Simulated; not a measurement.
# Al_C in C (Fd-3m): charge-transition levels and formation energies

Wanted: the transition levels of a substitutional impurity in C (Fd-3m), from a cell of 128 host atoms with 1 C taken out and 1 Al put in.

Main program and level: unnamed code; place-levels on PBEsol runs: charge-transition levels and formation energies with image-charge correction and potential alignment at the atomic sites; PAW set soft_1.

Experimental background.

For C, diamond (bulk crystal), “Fermi level pinning by defects can explain the large reported carbon 1s binding energy variations in diamond” (2019, arxiv:1902.02958) quotes earlier work: band gap (band gap, experimental literature value) 5.5 eV [literature value quoted in passing in the introduction; temperature not stated].

Most raw output is cut from this account.

## Step 1: Set-up

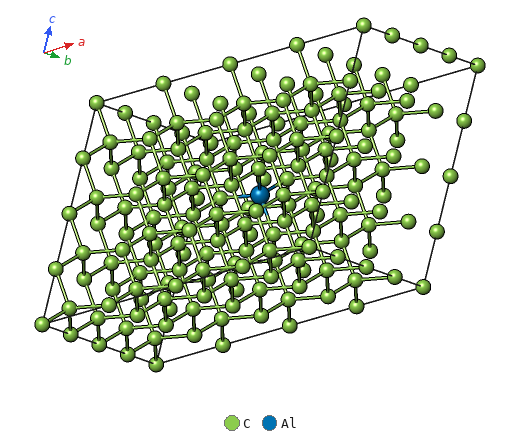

The cell as given, slightly off an axis (carbon green, aluminium blue). Bonds to atoms that aren't drawn are left out. Some periodic images of atoms are drawn too.

The cell holds 128 atoms: 127 C and 1 Al. Cell: a = 10.052 Å, b = 10.052 Å, c = 10.052 Å, α = 60.0°, β = 60.0°, γ = 60.0°. It derives from C (space group Fd-3m). Nearest the centre at fractional (0.500, 0.500, 0.500): Al85 at 0.00 Å, C86 at 1.54 Å, C54 at 1.54 Å, C78 at 1.54 Å, C84 at 1.54 Å, C53 at 2.51 Å, C55 at 2.51 Å, C83 at 2.51 Å.

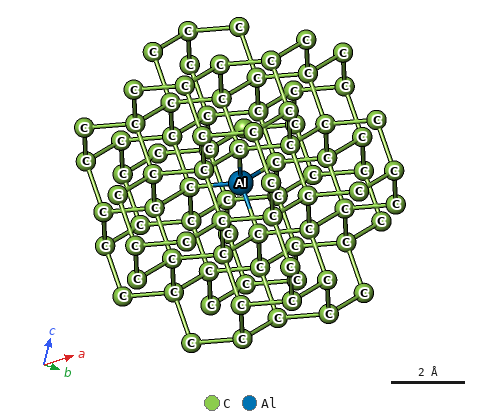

The atoms within 5 Å of the centre.

Known beforehand: the electronic dielectric constant, 5.87, and the static one, 5.87, from a response run on this crystal (DFPT, PBEsol) at that run's own cell.

The cell's shortest repeat is 10.1 Å.

## Step 2: Charge states

Levels follow from differences of total energies between charge states, each relaxed by itself.

Random displacements of about 0.05 Å break the site symmetry at the start, so that the relaxation can reach a distorted minimum if there is one. Forces are taken at one point at (¼, ¼, ¼). The cell holds 1 electron more than the neutral one, with a uniform background that keeps it neutral on the whole.

The sampling was tested on the host first: at the k-points planned (1x1x1 shifted 0.25 0.25 0.25) its energy lies 0.034 eV an atom from the dense-mesh value, so the final energies take a denser sampling.

One state's input; the others differ in charge, spin, start and seed, and in occupations where the table says so.

qm1.relax/input.yaml

```yaml
crystal:
  lattice:
    - [0.0, 7.10752372, 7.10752372]
    - [7.10752372, 0.0, 7.10752372]
    - [7.10752372, 7.10752372, 0.0]
  atoms:
    - { symbol: C, position: [0.0, 0.0, 0.0] }
    - { symbol: C, position: [0.0625, 0.0625, 0.0625] }
[... 50 atom lines left out ...]
    - { symbol: C, position: [0.25, 0.5, 0.5] }
    - { symbol: C, position: [0.3125, 0.5625, 0.5625] }
    - { symbol: C, position: [0.25, 0.5, 0.75] }
    - { symbol: C, position: [0.3125, 0.5625, 0.8125] }
[... 4 atom lines left out ...]
    - { symbol: C, position: [0.25, 0.75, 0.5] }
[... 15 atom lines left out ...]
    - { symbol: C, position: [0.5, 0.25, 0.5] }
    - { symbol: C, position: [0.5625, 0.3125, 0.5625] }
    - { symbol: C, position: [0.5, 0.25, 0.75] }
    - { symbol: C, position: [0.5625, 0.3125, 0.8125] }
[... 2 atom lines left out ...]
    - { symbol: C, position: [0.5, 0.5, 0.25] }
    - { symbol: C, position: [0.5625, 0.5625, 0.3125] }
    - { symbol: Al, position: [0.5, 0.5, 0.5] }
    - { symbol: C, position: [0.5625, 0.5625, 0.5625] }
    - { symbol: C, position: [0.5, 0.5, 0.75] }
[... 3 atom lines left out ...]
    - { symbol: C, position: [0.5, 0.75, 0.25] }
    - { symbol: C, position: [0.5625, 0.8125, 0.3125] }
    - { symbol: C, position: [0.5, 0.75, 0.5] }
[... 15 atom lines left out ...]
    - { symbol: C, position: [0.75, 0.25, 0.5] }
[... 5 atom lines left out ...]
    - { symbol: C, position: [0.75, 0.5, 0.25] }
[... 1 atom line left out ...]
    - { symbol: C, position: [0.75, 0.5, 0.5] }
[... 10 atom lines left out ...]
    - { symbol: C, position: [0.8125, 0.8125, 0.8125] }
  host:
    repeats: [4, 4, 4]
    atoms:
      - { symbol: C, position: [0.0, 0.0, 0.0] }
      - { symbol: C, position: [0.25, 0.25, 0.25] }
total_charge: -1
basis:
  ecutwfc: 420
  xc_grid: 2
hamiltonian:
  xc: pbesol
  pseudopotentials: { kind: paw, paw: { folder: soft_1 }, xc_functional: pbe }
kpoints:
  mp_grid: { grid: [1, 1, 1], shift: [0.25, 0.25, 0.25] }
scf:
  occupations: { method: fixed }
  max_iter: 80
output:
  forces: true
  charged_corrections:
    epsilon: 5.87
    static_epsilon: 5.87
    defect_position: [0.5, 0.5, 0.5]
relax:
  f_tol: 0.02
  max_steps: 80
  random_displacement: { amplitude: 0.05, seed: 6931 }
checkpoint:
  write: "../qm1.relax.run"
  compress: false
  write_wavefunctions: true
  write_every: 100000
```

Started as:

```sh
$ dft run input.yaml --threads 4 --pin off --max-ram 7536MiB --backend cpu --events-out ev --progress --plain --runs-dir out
```

Defect states can disperse in a cell of this size, so the energy is taken again at a 2×2×2 shifted mesh, on the relaxed structure.

The run of this state that the levels use, under PBEsol:

qm1.point/input.yaml

```yaml
crystal:
  checkpoint: "../qm1.relax.run"
  host: checkpoint
total_charge: -1
basis:
  ecutwfc: 420
  xc_grid: 2
hamiltonian:
  xc: pbesol
  pseudopotentials: { kind: paw, paw: { folder: soft_1 }, xc_functional: pbe }
kpoints:
  mp_grid: { grid: [2, 2, 2], shift: [0.5, 0.5, 0.5] }
scf:
  occupations: { method: fermi_dirac, width: 0.01 }
  max_iter: 80
output:
  forces: true
  eigenvalues: true
  charged_corrections:
    epsilon: 5.87
    static_epsilon: 5.87
    defect_position: [0.5, 0.5, 0.5]
  eigenstates: { localisation: true }
  populations: true
  band_densities: [{ bands: [v1, v1] }, { bands: [c1, c1] }]
  write_density: true
  write_potential: true
  volumetric_format: npy
checkpoint:
  read: "../qm1.relax.run"
  write: "../qm1.point.run"
  compress: false
  write_wavefunctions: false
  write_every: 100000
```

Relaxations under PBEsol at one point at (¼, ¼, ¼); times on 4 threads of Arm Neoverse V1, shared host:

```tsv
charge	moment (μB)	occupations	outcome	steps	largest displacement against the far atoms (Å)	time
−1	0	fixed	converged	6	0.23	1.7 min
0	1	fixed	converged	13	0.26	9.8 min
+1	0	fixed	converged	11	0.27	3.5 min
+1	2	fixed	converged	7	0.26	4.4 min
```

Single points under PBEsol at a 2×2×2 shifted mesh; times on 4 threads of Arm Neoverse V1, shared host:

```tsv
charge	moment (μB)	occupations	outcome	time
−1	0	fermi-dirac	converged	2.3 min
0	1	fermi-dirac	converged	4.8 min
+1	0	fermi-dirac	converged	2.5 min
+1	2	fermi-dirac	converged	5 min
```

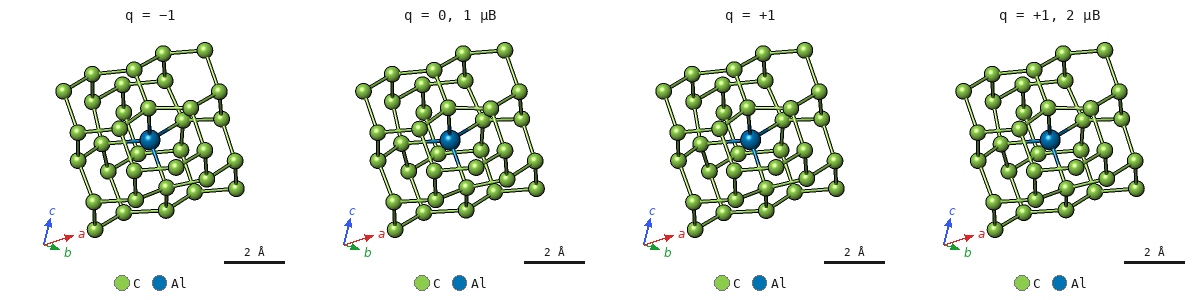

The structures near the centre after relaxation with PBEsol, by charge.

Distances (Å) from Al85 to the nearest atoms after relaxation with PBEsol:

```tsv
charge	moment (μB)	1.	2.	3.	4.	5.	6.
−1	0	C 1.77	C 1.77	C 1.77	C 1.77	C 2.55	C 2.55
0	1	C 1.76	C 1.77	C 1.77	C 1.81	C 2.53	C 2.54
+1	0	C 1.76	C 1.78	C 1.78	C 1.84	C 2.52	C 2.52
+1	2	C 1.76	C 1.80	C 1.80	C 1.80	C 2.54	C 2.54
```

## Step 3: place-levels, PBEsol

A charged cell interacts with its images and the background, and its potential has another zero than the host's. place-levels removes the first by a point-charge model, screened by the static dielectric constant since the ions have relaxed around the charge, and the second by comparing potentials at atoms far from the defect.

The host is a run of the defect-free crystal in the same cutoffs, grids and k-points, so that basis and sampling errors cancel in part in the differences. The host is run in a cell of 2 atoms on a matching mesh. Its band edges are searched through the zone by a band path, so the gap is smaller than, or equal to, that on the mesh. Chemical potentials are energies per atom of C (diamond) and Al (fcc), run with the same functional and cutoff. Carbon is taken as diamond, which semilocal functionals can put about 0.1 eV an atom over graphite.

levels.point.yaml

```yaml
host:
  run: host.point.run
states: [qm1.point.run, q0_M1.point.run, qp1.point.run, qp1_M2.point.run]
geometry_from:
  qm1.point.run: qm1.relax.run
  q0_M1.point.run: q0_M1.relax.run
  qp1.point.run: qp1.relax.run
  qp1_M2.point.run: qp1_M2.relax.run
  host.point.run: host.relax.run
chemical_potentials:
  C:
    energy: -246.668769
    dataset: "<sha256 of the dataset>"
  Al:
    energy: -524.554572
    dataset: <sha256 of the dataset>
epsilon: 5.87
static_epsilon: 5.87
vertical:
  - { from: qm1.point.run, to: qm1.point_neutral.run }
  - { from: qp1.point.run, to: qp1.point_neutral.run }
  - { from: qp1_M2.point.run, to: qp1_M2.point_neutral.run }
```

Started as:

```sh
$ dft place-levels levels.point.yaml -- --threads 4 --pin off --max-ram 7536MiB
```

Elapsed: 0.82 s, on 4 threads of Arm Neoverse V1, shared host.

Levels between the charges placed, in eV above the valence top:

```tsv
	gap (eV)	(+1/0)	(0/−1)
PBEsol	4.02	-0.04	0.77
```

Corrections by state:

```tsv
charge	moment (μB)	image terms and alignment (eV)	band filling (eV)	ε used	over the lowest of its charge, as the program ranks them, band filling apart (eV)
+1	0.0	0.342	-0.117	5.87	0.000
0	1.0	0.000	-	-	0.000
−1	0.0	0.288	-	5.87	0.000
+1	2.0	0.369	-	5.87	0.002
```

The charged structures listed were also run neutral, and place-levels reads from each pair, by the potential or the spins, how wide the charge is by which they differ; that can be the carrier of either run.

```tsv
charge	rms radius (Å)	spread where it is widest against the cell (Å)	wide from (Å)	reading
+1	3.5	2.24	1.42	wide
−1	2.6	1.53	1.42	wide
```

The neutral runs of these pairs need not share the spin of the lowest neutral state, and very wide values only mean spread over the cell.

From the program's caveats on the states, each cut to its opening words:

- charge +1: it parts from the run at its places by a charge that spreads by about 2.2 Å along one vector (1.4 Å or more is wide), by its potential at epsilon 5.87, taken [...]
- charge +1: a band-filling correction moves a carrier to the host's band edge, which changes its energy by -0.117 eV
- charge +1: its alignment with the host at atomic sites is doubtful: the mean over the far sites moves by +0.0542 eV from their farther parts to their nearer, more than [...]
- charge −1, +1 (2 μB): it parts from the run at its places by a charge that spreads by about 1.5 Å along one vector (1.4 Å or more is wide), by its potential at epsilon 5.87, taken [...]
- charge +1 (2 μB): its moments are held at its close (magnetization.spin_locking), by a field of 0.069 eV a Bohr magneton, and its energy and levels are of the state that this [...]

Chemical potentials of the elements' reference phases, run alike. Formation energy by charge state (elemental references; gap 4.02 eV):

```tsv
charge	at valence top (eV)	at conduction bottom (eV)	correction included (eV)
+1	8.13	12.15	0.23
0	8.09	8.09	0.00
−1	8.86	4.84	0.29
```

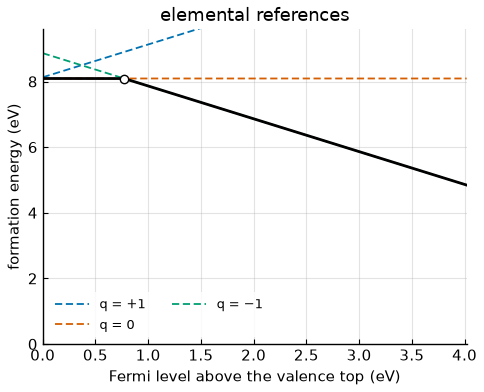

Formation energy against Fermi level; the thick line follows the lowest charge state and circles mark the transition levels.

The charge transition levels (eV, zero at the valence-band top of the host):

```tsv
	conduction bottom	valence top
Al_C	4.02	0.00
```

```tsv
	level	energy (eV)
Al_C	(+1/0)	-0.04
Al_C	(0/−1)	0.77
```

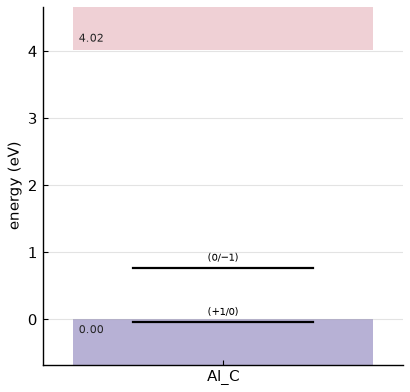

Charge transition levels. Shaded: valence and conduction bands.

## Step 4: The same at the relaxations' own k-points

The relaxations' own energies give the levels at their sampling, for comparison.

levels.relax_mesh.yaml

```yaml
host:
  run: host.relax.run
states: [qm1.relax.run, q0_M1.relax.run, qp1.relax.run, qp1_M2.relax.run]
chemical_potentials:
  C:
    energy: -246.668769
    dataset: "<sha256 of the dataset>"
  Al:
    energy: -524.554572
    dataset: <sha256 of the dataset>
```

Started as:

```sh
$ dft place-levels levels.relax_mesh.yaml -- --threads 4 --pin off --max-ram 7536MiB
```

It took 0.25 s on 4 threads.

Levels between neighbouring charges, in eV above the valence top:

```tsv
	gap (eV)	(+1/0)	(0/−1)
one point at (¼, ¼, ¼)	4.01	0.09	0.87
a 2×2×2 shifted mesh	4.02	-0.04	0.77
```

Going from one point at (¼, ¼, ¼) to a 2×2×2 shifted mesh moves the levels that carry no band-filling term by up to 0.09 eV and formation energies against the elements by up to 0.28 eV; band-filling terms, which differ between samplings, are in these energies.

## Step 5: Results

```yaml
gap_of_the_host: 4.02 eV (PBEsol)
level_plus_1_over_0: 0.04 eV below the valence top (-0.15 eV above the valence top without the band-filling term)
level_0_minus_1: 0.77 eV above the valence top
lowest_of_the_charges_placed_just_above_the_valence_top_0p02_ev: 0
lowest_of_the_charges_placed_just_below_the_conduction_bottom_0p02_ev: −1
lowest_formation_energy_at_mid_gap_of_the_charges_run_elemental_references: 6.85 eV
```

**Reading.** Of the charges placed (−1, 0 and +1), the lowest changes at 0.77 eV (0/−1) above the valence top, in a gap of 4.02 eV. Charges below −1 were not placed, so these runs say nothing of levels that involve them. States placed: +1 at 0 μB and 2 μB; 0 at 1 μB; −1 at 0 μB. Other spin states or structures, where not listed, weren't placed. The program finds carriers beyond a band edge of the host and adds a band-filling term at charge +1 (-0.12 eV); steps to such a charge show no bound level, and a defect level inside a band would be read the same way. Al is taken at its element; compounds, which aren't counted here, bound the chemical potentials and would shift these formation energies. Going from one point at (¼, ¼, ¼) to a 2×2×2 shifted mesh moves the levels that carry no band-filling term by up to 0.09 eV and formation energies against the elements by up to 0.28 eV; band-filling terms, which differ between samplings, are in these energies. The program doubts the alignment of potentials for at least one state, a sign that the cell is small. Keep in mind: PBEsol makes the gap too small and tends to spread out bound carriers; force components of up to 0.82 eV/Å remain in a run at the final settings.

Computed beside measured:

```
                             quantity  measured           PBEsol
band gap (least gap of the host) (eV)       5.5  4.02 (-1.48 eV)
```

Measured values from arxiv:1902.02958 (2019).

Verdict: The band gap is off by -1.48 eV: a clear miss. Local and semilocal functionals usually give gaps below the measured ones. Zero-point and thermal motion shift the measured gap.

[Logs are printed without paths, hosts, clocks, repeated set-up lines and the standing remarks that a program may print on its own settings, such as how far it seeks lower states.]

[Hosts, paths, dates, database ids (printed as entryN), source tags and the programs' standing remarks are cut or masked in the printed files.]

[Where a table of states has a column of steps, it counts the stored structures, which are thinned; the runs took as many ionic steps or more.]

[A defect's name tells the site on which it was built; relaxed atoms can leave that site.]

[For some hosts the program warned that the k-mesh of the response run may be too coarse for force constants and the static dielectric constant; such warnings are not shown here.]
